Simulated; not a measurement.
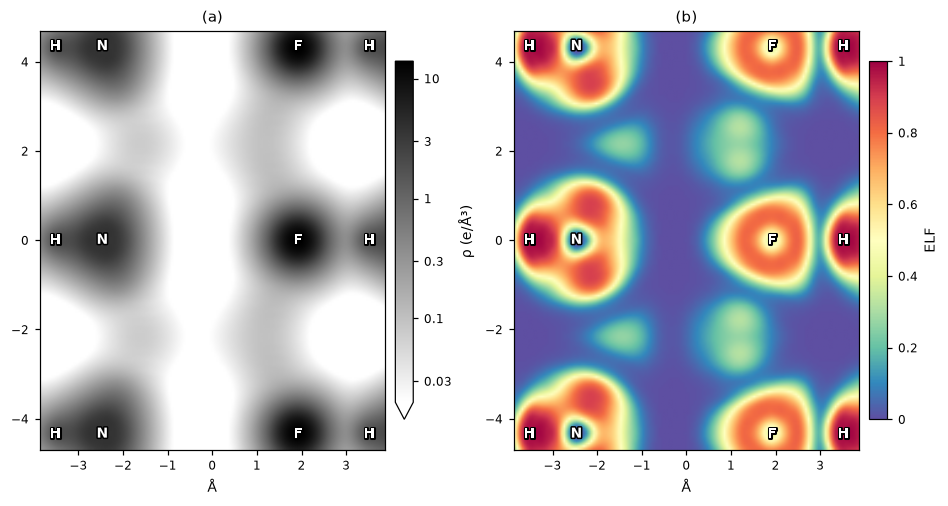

*H₄NF. (a) valence pseudo-density; (b) electron localisation function on the (11̄0) plane of the conventional cell.*

Space group P6₃mc.

The calculation used DFT LDA, scalar-relativistic, plane waves, PAW.

Core electrons are frozen (PAW), and the valence fields are smoothed inside the atomic spheres.

```
H N F
1.0
     4.34360    0.00000    0.00000
    -2.17180    3.76167    0.00000
     0.00000    0.00000    7.03825
H N F
8 2 2
Direct
  0.33333 0.66667 0.22381
  0.66667 0.33333 0.72381
  0.46612 0.53388 0.42425
  0.93224 0.46612 0.92425
  0.46612 0.93224 0.42425
  0.53388 0.46612 0.92425
  0.06776 0.53388 0.42425
  0.53388 0.06776 0.92425
  0.33333 0.66667 0.37433
  0.66667 0.33333 0.87433
  0.33333 0.66667 0.99761
  0.66667 0.33333 0.49761
```

Q: Describe what can be read from this map.

A:
- Atoms in the plane: H, N and F.
- Atoms just off the plane (H, 0.5 Å away) can leave unmarked features too.
- N–H (1.06 Å): ρ is about 2.8 e/Å³ halfway; the ELF climbs to about 1 towards the hydrogen, as it does in any bond to H: a covalent bond by its length.
- F–H (1.59 Å): the density is about 0.77 e/Å³ at the midpoint; the ELF climbs to about 0.95 towards the hydrogen.
- Between the atoms the lowest density in this plane is 0.002 e/Å³.

Timing: the LDA single point behind this (12 atoms in its input) took 21 s (wall time) on 4 threads of Intel Xeon at 2.5 GHz (Skylake/Cascade Lake), with a peak memory of 0.59 GiB. The command was `dft run input.yaml --threads 4 --pin off --max-ram 10240MiB --backend cpu --events-out ev --progress --plain --runs-dir out`. The host was shared, so the time is rough. The program was a development build.
